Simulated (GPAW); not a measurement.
## Mo L₃ ELNES/XANES of Mo on a W site in NaWO3 from DFT

Aim: near-edge spectra at the defect, next to it and farther off in Mo on a W site in NaWO3.

Calculated with GPAW 26.7.0; X-ray absorption from dipole matrix elements to empty bands, plane-wave PAW PBE, without spin-orbit coupling.

The database entry behind the starting cell is an old determination (1949), so it need not match the best structure at ambient conditions.

## (1) The starting structure

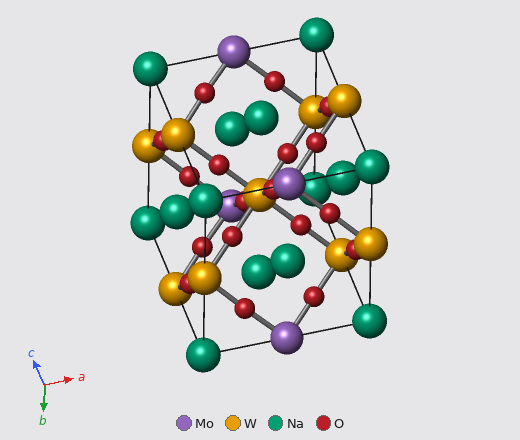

Start, viewed from a free direction; molybdenum purple, tungsten orange, sodium teal, oxygen red. Some periodic images of atoms are drawn too.

The cell holds 20 atoms: 1 Mo, 3 W, 4 Na and 12 O. Its edges and angles: a = 6.686 Å, b = 6.686 Å, c = 6.686 Å, α = 109.5°, β = 109.5°, γ = 109.5°. It derives from NaWO3. Mo on a W site, neutral, in a 20-site supercell of NaWO3.

As a file:

```cif
data_structure
_symmetry_space_group_name_H-M 'P 1'
_symmetry_Int_Tables_number 1
_cell_length_a 6.6857
_cell_length_b 6.6857
_cell_length_c 6.6857
_cell_angle_alpha 109.471
_cell_angle_beta 109.471
_cell_angle_gamma 109.471
_cell_volume 230.05
loop_
_atom_site_label
_atom_site_type_symbol
_atom_site_fract_x
_atom_site_fract_y
_atom_site_fract_z
_atom_site_occupancy
Mo1 Mo 0.50425 0.00608 0.00638 1
W2 W 0.50000 0.50000 0.50000 1
W3 W 0.00000 0.00000 0.50000 1
W4 W 0.00000 0.50000 0.00000 1
Na5 Na 0.00000 0.00000 0.00000 1
Na6 Na 0.00000 0.50000 0.50000 1
Na7 Na 0.50000 0.00000 0.50000 1
Na8 Na 0.50000 0.50000 0.00000 1
O9 O 0.24582 0.75286 0.00109 1
O10 O 0.25000 0.25000 0.50000 1
O11 O 0.75000 0.75000 0.50000 1
O12 O 0.75259 0.25197 0.00583 1
O13 O 0.49607 0.25045 0.25316 1
O14 O 0.49841 0.74967 0.74481 1
O15 O 0.00000 0.25000 0.75000 1
O16 O 0.00000 0.75000 0.25000 1
O17 O 0.24254 0.99282 0.74652 1
O18 O 0.25000 0.50000 0.25000 1
O19 O 0.74855 0.00039 0.24961 1
O20 O 0.75000 0.50000 0.75000 1
```

## (2) Relaxation

Bond lengths around the absorber set the edge shape, so the atoms are relaxed before any spectrum.

relax.py reads:

```python
import numpy as np
from ase import Atoms
from ase.parallel import parprint, paropen
from gpaw import GPAW, PW, FermiDirac, Mixer, MixerDif, setup_paths
from ase.optimize import BFGS

atoms = Atoms('MoW3Na4O12',
    cell=[[3.86, 3.86, 3.86],
     [-3.86, 3.86, -3.86],
     [-3.86, -3.86, 3.86]],
    scaled_positions=[[0.5042507, 0.0060818, 0.0063779],
     [0.5, 0.5, 0.5],
     [0, 0, 0.5],
     [0, 0.5, 0],
     [0, 0, 0],
     [0, 0.5, 0.5],
     [0.5, 0, 0.5],
     [0.5, 0.5, 0],
     [0.2458247, 0.7528601, 0.0010916],
     [0.25, 0.25, 0.5],
     [0.75, 0.75, 0.5],
     [0.7525883, 0.2519663, 0.0058259],
     [0.4960692, 0.2504494, 0.2531631],
     [0.498412, 0.7496658, 0.7448121],
     [0, 0.25, 0.75],
     [0, 0.75, 0.25],
     [0.2425426, 0.9928242, 0.7465229],
     [0.25, 0.5, 0.25],
     [0.7485539, 0.0003897, 0.249607],
     [0.75, 0.5, 0.75]],
    pbc=True)
atoms.calc = GPAW(legacy_gpaw=True, mode=PW(450, force_complex_dtype=True), xc='PBE', setups={},
    kpts={'size': (3, 3, 3), 'gamma': True}, occupations=FermiDirac(0.08),
    charge=0, mixer=Mixer(0.1, 5, 50), maxiter=150,
    convergence={'density': 0.0001, 'eigenstates': 1e-6}, txt='relax.txt')
steps = []
opt = BFGS(atoms, logfile='-')
opt.attach(lambda: steps.append([atoms.get_potential_energy(), float(np.linalg.norm(atoms.get_forces(), axis=1).max())]))
done = opt.run(fmax=0.06, steps=35)
out = dict(done=bool(done), steps=steps, frac=atoms.get_scaled_positions().tolist())
import json
with paropen('out.json', 'w') as f:
    json.dump(out, f)
```

Command:

```bash
OMP_NUM_THREADS=1 mpirun -n 4 gpaw python relax.py
```

Numbers of over 12 decimals in the logs are rounded to 6 here.

The program printed:

```text
Input parameters:
  convergence: {density: 0.0001,
                eigenstates: 1e-06}
  kpts: {gamma: True,
         size: (3, 3, 3)}
  maxiter: 150
  mixer: {backend: pulay,
          beta: 0.1,
          method: separate,
          nmaxold: 5,
          weight: 50}
  mode: {ecut: 450.000000,
         force_complex_dtype: True,
         name: pw}
  occupations: {fixmagmom: False,
                name: fermi-dirac,
[...]
Forces in eV/Ang:
[...]
18 O    -0.00332    0.01696    0.04842
 19 O     0.01660    0.01514   -0.00111
Step     Time          Energy          fmax
BFGS:    0 23:13:14     -144.897257        1.365458
BFGS:    1 23:14:00     -144.937906        0.500770
BFGS:    2 23:14:37     -144.951869        0.212006
BFGS:    3 23:15:04     -144.955264        0.192912
[...]
BFGS:    8 23:19:02     -144.962195        0.060507
BFGS:    9 23:19:23     -144.962365        0.055937
[key lines of the parts left out:]
Converged after 4 iterations.
Dipole moment: (0.926658, 0.765321, 0.044011) |e|*Ang
Free energy:   -144.962365
Fermi level: 7.31323
```

Run time: 7.7 min. Hardware: 4 MPI ranks of Arm Neoverse V1, shared host; peak memory 0.39 GiB.

In 9 steps the energy fell by 65 meV (energies extrapolated to zero smearing) and the largest force to 0.056 eV/Å. Atom 17 (O; the text counts from 1, the script from 0) is among those that moved most, by 0.04 Å.

## (3) Ground state of the crystal

The ground state comes first: it tells whether the system has a gap, which decides how the excited electron is treated.

scf.py reads:

```python
import numpy as np
from ase import Atoms
from ase.parallel import parprint, paropen
from gpaw import GPAW, PW, FermiDirac, Mixer, MixerDif, setup_paths
from gpaw.test import gen
setup_paths.insert(0, '.')
gen('Mo', name='nch2p', xcname='PBE', corehole=(2, 1, 0), write_xml=True)
from gpaw.mpi import world
world.barrier()

atoms = Atoms('MoW3Na4O12',
    cell=[[3.86, 3.86, 3.86],
     [-3.86, 3.86, -3.86],
     [-3.86, -3.86, 3.86]],
    scaled_positions=[[0.4993671, 0.0003904, 0.0005692],
     [0.4993223, 0.5002997, 0.5005266],
     [0.9992551, 0.0000497, 0.5002236],
     [0.9993181, 0.5000491, 0.0002736],
     [0.9999234, 0.0000371, 0.0000601],
     [0.0001416, 0.5003444, 0.5003345],
     [0.4998259, 0.0000075, 0.5001324],
     [0.4998827, 0.5001611, 0.0000967],
     [0.2473346, 0.7482451, 0.0000521],
     [0.249563, 0.2508437, 0.5014297],
     [0.7490649, 0.7494835, 0.4995104],
     [0.7513438, 0.252757, 0.0015375],
     [0.4987117, 0.251645, 0.2523872],
     [0.4997485, 0.7491142, 0.7484507],
     [0.9993596, 0.250003, 0.7504841],
     [0.9996108, 0.7505058, 0.2502323],
     [0.2473698, 0.0000963, 0.7486124],
     [0.2499105, 0.5005908, 0.2501288],
     [0.7507988, 0.9999591, 0.2521288],
     [0.7489067, 0.4999654, 0.7505707]],
    pbc=True)
atoms.calc = calc = GPAW(legacy_gpaw=True, mode=PW(450, force_complex_dtype=True), xc='PBE', setups={0: 'nch2p'},
    kpts={'size': (3, 3, 3), 'gamma': True}, occupations=FermiDirac(0.05),
    charge=0, mixer=Mixer(0.1, 5, 50), maxiter=150,
    convergence={'density': 0.0001, 'eigenstates': 1e-6}, txt='scf.txt')
energy = atoms.get_potential_energy() + calc.get_reference_energy()
ef = calc.get_fermi_level()
out = dict(energy=energy, fermi=ef, forces=atoms.get_forces().tolist())
parprint(f'all-electron energy {energy:.4f} eV, Fermi level {ef:.4f} eV')
ev = np.array([[calc.get_eigenvalues(k, s) for k in range(len(calc.get_ibz_k_points()))] for s in range(calc.get_number_of_spins())])
out['homo'], out['lumo'], out['counts'] = ev[ev < ef].max(), ev[ev > ef].min(), sorted(set((ev < ef).sum((0, 2)).tolist()))
out['filled'] = (ev[:, 0] < ef).sum(1).tolist()
import json
with paropen('out.json', 'w') as f:
    json.dump(out, f)
```

Command:

```bash
OMP_NUM_THREADS=1 mpirun -n 4 gpaw python scf.py
```

The program printed:

```text
Input parameters:
  convergence: {density: 0.0001,
                eigenstates: 1e-06}
  kpts: {gamma: True,
         size: (3, 3, 3)}
  maxiter: 150
  mixer: {backend: pulay,
          beta: 0.1,
          method: separate,
          nmaxold: 5,
          weight: 50}
  mode: {ecut: 450.000000,
         force_complex_dtype: True,
         name: pw}
  occupations: {fixmagmom: False,
                name: fermi-dirac,
                width: 0.05}
  setups: {0: nch2p}
  xc: PBE

Initialize ...

[... PAW data sets ...]

Reference energy: -1468613.758310  # eV

Spin-paired calculation

[... convergence settings ...]
Symmetries present (total): 1
  [... symmetry matrices ...]

27 k-points: 3 x 3 x 3 Monkhorst-Pack grid
14 k-points in the irreducible part of the Brillouin zone
       k-points in crystal coordinates                weights
   0:     0.00000000    0.00000000    0.00000000          1/27
   1:     0.00000000    0.00000000    0.33333333          2/27
   2:     0.00000000    0.33333333   -0.33333333          2/27
   3:     0.00000000    0.33333333    0.00000000          2/27
   4:     0.00000000    0.33333333    0.33333333          2/27
   5:     0.33333333   -0.33333333   -0.33333333          2/27
   6:     0.33333333   -0.33333333    0.00000000          2/27
   7:     0.33333333   -0.33333333    0.33333333          2/27
   8:     0.33333333    0.00000000   -0.33333333          2/27
   9:     0.33333333    0.00000000    0.00000000          2/27
          ...
  13:     0.33333333    0.33333333    0.33333333          2/27

Wave functions: Plane wave expansion
  Cutoff energy: 450.000 eV
  Number of coefficients (min, max): 4962, 5017
  Pulay-stress correction: 0.000000 eV/Ang^3 (de/decut=0.000000)
  Using FFTW library
  Wavefunction extrapolation:
    Improved wavefunction reuse through dual PAW basis

Occupation numbers: Fermi-Dirac:
  width: 0.0500  # eV

Eigensolver
   Davidson(niter=2)

Densities:
  Coarse grid: 35*35*35 grid
  Fine grid: 70*70*70 grid
  Total Charge: 0.000000

Density mixing:
  Method: separate
  Backend: pulay
  Linear mixing parameter: 0.1
  old densities: 5
  Width of damping distribution: 1.1
  Damping of long wavelength oscillations: 50

[... Hamiltonian set-up ...]
Number of atoms: 20
Number of atomic orbitals: 128
Number of bands in calculation: 98
Number of valence electrons: 156
Bands to converge: occupied

... initialized

Initializing position-dependent things.

Density initialized from atomic densities
Creating initial wave functions:
  98 bands from LCAO basis set

                   O    W
                              Na
              O      O    W
               O  Na     O
         O       O
            O W    O    Mo
             O      Na
              O
        Na     O

Atomic positions and initial magnetic moments

Positions:
   0 Mo     1.923853    1.926867    1.928247    ( 0.0000,  0.0000,  0.0000)
   1 W     -1.935805    1.926508    1.928260    ( 0.0000,  0.0000,  0.0000)
   2 W      1.926070    1.926453    5.787796    ( 0.0000,  0.0000,  0.0000)
   3 W      1.926122    5.786501    1.928234    ( 0.0000,  0.0000,  0.0000)
   4 Na     3.859329    3.859616    3.859793    ( 0.0000,  0.0000,  0.0000)
   5 Na    -3.862074    0.000585    0.000508    ( 0.0000,  0.0000,  0.0000)
   6 Na    -0.001212   -0.001154    3.859810    ( 0.0000,  0.0000,  0.0000)
[...]
17 O     -1.933123    1.931438   -0.002129    ( 0.0000,  0.0000,  0.0000)
  18 O     -1.934976    5.784708    0.011458    ( 0.0000,  0.0000,  0.0000)
  19 O     -1.936289    1.923443    3.858116    ( 0.0000,  0.0000,  0.0000)

Unit cell:
           periodic     x           y           z      points  spacing
  1. axis:    yes    3.860000    3.860000    3.860000    35     0.1560
  2. axis:    yes   -3.860000    3.860000   -3.860000    35     0.1560
  3. axis:    yes   -3.860000   -3.860000    3.860000    35     0.1560

  Lengths:   6.685716   6.685716   6.685716
  Angles:  109.471221 109.471221 109.471221

Effective grid spacing dv^(1/3) = 0.1751

iter:   1  -164.936810
iter:   2  -153.780772   -0.92  -0.97
iter:   3  -145.011465   -0.40  -1.09
iter:   4  -145.030316   -1.39  -1.44
iter:   5  -145.185000   -2.15  -1.52
iter:   6  -144.884936   -2.00  -1.84
iter:   7  -144.901829   -2.44  -2.51
iter:   8  -144.891611c  -3.96  -2.49
iter:   9  -144.884319c  -3.02  -2.57
iter:  10  -144.880131c  -3.72  -2.72
iter:  11  -144.878919c  -5.20  -3.02
iter:  12  -144.879035c  -4.43  -3.23
iter:  13  -144.878876c  -5.80  -3.54
iter:  14  -144.878866c  -6.53c -3.86
iter:  15  -144.878864c  -6.75c -3.97
iter:  16  -144.878868c  -6.76c -4.15c

Converged after 16 iterations.

Dipole moment: (0.926558, 0.767089, 0.042439) |e|*Ang

Energy contributions relative to reference atoms: (reference = -1468613.758310)

Kinetic:        +88.212359
Potential:      -98.366481
External:        +0.000000
XC:            -134.055709
Entropy (-ST):   -0.073457
Local:           -0.632309
SIC:             +0.000000
--------------------------
Free energy:   -144.915597
Extrapolated:  -144.878868

Showing only first 2 kpts
 Kpt  Band  Eigenvalues  Occupancy
  0    76      5.91918    2.00000
  0    77      5.91931    2.00000
  0    78      5.91940    2.00000
  0    79      8.88081    0.00000

  1    76      6.81124    1.99995
  1    77      6.94616    1.99929
  1    78      7.38176    0.63298
  1    79      8.30383    0.00000

Fermi level: 7.34326

No gap
No difference between direct/indirect transitions

Forces in eV/Ang:
  0 Mo   -0.00963   -0.01867   -0.01314
  1 W     0.00963    0.00691   -0.00795
  2 W     0.00476   -0.00498    0.01311
  3 W    -0.01798    0.01954    0.00561
  4 Na   -0.00246   -0.00213    0.00045
  5 Na   -0.00497   -0.00378   -0.00320
  6 Na   -0.00277   -0.00351   -0.00432
[...]
17 O    -0.01307   -0.03448    0.00876
 18 O    -0.00171    0.01210    0.01890
 19 O     0.00758    0.01221    0.00327
Scalar-relativistic atomic PBE calculation for Mo (Molybdenum, Z=42)
Core hole in 2p state (2p occupation: 6.0)
750 radial gridpoints.
|------------------------------------------------|
|------------------------------------------------|
[... the atom generator's iteration count ...]

Energy contributions:
-------------------------
Kinetic:    +4170.986762
XC:          -123.440067
Potential:  -8094.899286
-------------------------
Total:      -4047.352591

state      eigenvalue         ekin         rmax
-----------------------------------------------
1s^2.0 :  -727.913409   923.883297        0.023
2s^2.0 :  -102.830121   186.951624        0.130
2p^6.0 :   -91.979552   179.937345        0.104
3s^2.0 :   -17.503128    49.305791        0.384
3p^6.0 :   -13.938035    45.590070        0.377
3d^10.0:    -8.121184    40.160970        0.323
4s^2.0 :    -2.363253    11.014222        0.989
4p^6.0 :    -1.414509     8.855203        1.072
4d^5.0 :    -0.137943     3.934393        1.383
5s^1.0 :    -0.150085     1.099519        2.948
5p^0.0 :    -0.038372     0.455888        4.116
-----------------------------------------------
(units: Bohr and Hartree)

Generating PAW setup
Kinetic energy of the core from tauc = 4155.145834655584
Cutoffs:
rc(s)=2.340
rc(p)=2.450
rc(d)=2.450
rc(vbar)=2.340
rc(comp)=2.270
rc(nct)=2.450

Kinetic energy of the core states: 4075.055618
Charge: 0.0
Core electrons: 28.0
Valence electrons: 14.0
Pseudo-core charge: 0.000407
Shape function alpha=1.941
Pseudo-electron charge 7.296005
state    eigenvalue         norm
--------------------------------
4s(2) :    -2.363253     0.496925
5s(1) :    -0.150085     0.978120
4p(6) :    -1.414509     0.335875
5p(0) :    -0.038372     0.985136
4d(5) :    -0.137943     0.661676
*d    :     0.862057
--------------------------------

Diagonalizing with gridspacing h=0.050

state   all-electron     PAW
-------------------------------
4s:      -2.363253    -2.363925
4p:      -1.414509    -1.415820
4d:      -0.137943    -0.139490
*f:                    0.064731
-------------------------------
all-electron energy -1468758.6372 eV, Fermi level 7.3433 eV
```

It took 97 s on 4 MPI ranks; peak memory 0.37 GiB; 6.5 min of CPU time.

The mesh shows no gap, so the system is treated as a metal and the core electron is put at the Fermi level (neutral cell).

## (4) Reference energy of the cell

The photon energy needs a difference of total energies, so the cell and mesh of the coming hole run are first run without a hole.

Edit scf.py of step 3 so:

```diff
@@ -36,3 +36,3 @@
 atoms.calc = calc = GPAW(legacy_gpaw=True, mode=PW(450, force_complex_dtype=True), xc='PBE', setups={0: 'nch2p'},
-    kpts={'size': (3, 3, 3), 'gamma': True}, occupations=FermiDirac(0.05),
+    kpts={'size': (3, 3, 3), 'gamma': True}, occupations=FermiDirac(0.1),
     charge=0, mixer=Mixer(0.1, 5, 50), maxiter=150,
```

The program printed:

```text
Input parameters:
  convergence: {density: 0.0001,
                eigenstates: 1e-06}
  kpts: {gamma: True,
         size: (3, 3, 3)}
  maxiter: 150
  mixer: {backend: pulay,
          beta: 0.1,
          method: separate,
          nmaxold: 5,
          weight: 50}
  mode: {ecut: 450.000000,
         force_complex_dtype: True,
         name: pw}
  occupations: {fixmagmom: False,
                name: fermi-dirac,
[...]
5s(1) :    -0.150085     0.978120
4p(6) :    -1.414509     0.335875
5p(0) :    -0.038372     0.985136
4d(5) :    -0.137943     0.661676
*d    :     0.862057
--------------------------------

Diagonalizing with gridspacing h=0.050

state   all-electron     PAW
-------------------------------
4s:      -2.363253    -2.363925
4p:      -1.414509    -1.415820
4d:      -0.137943    -0.139490
*f:                    0.064731
-------------------------------
all-electron energy -1468758.6637 eV, Fermi level 7.2991 eV
[key lines of the parts left out:]
Converged after 15 iterations.
Dipole moment: (0.926558, 0.767080, 0.042456) |e|*Ang
Free energy:   -144.995106
Fermi level: 7.29914
```

The job ended after 92 s (4 MPI ranks; peak memory 0.37 GiB).

Reference energy: -1468758.664 eV with the cores included.

(Continued in part 2 of 3.)

[Banner, clock and machine lines of the logs are left out without a mark of their own.]

[Logs are printed without paths, hosts, clocks, repeated set-up lines and the standing remarks that a program may print on its own settings, such as how far it seeks lower states.]

[Hosts, paths, dates, database ids (printed as entryN), source tags and the programs' standing remarks are cut or masked in the printed files.]

[Lists of maxima count a maximum above −3 eV only where it reaches 4 % of the highest in the window and stands out from its surroundings by 2 % of it (1.5 % where it reaches 55 %); shoulders and weaker maxima are passed over, and of the rest the first, up to two pre-edge ones and the few strongest are named.]
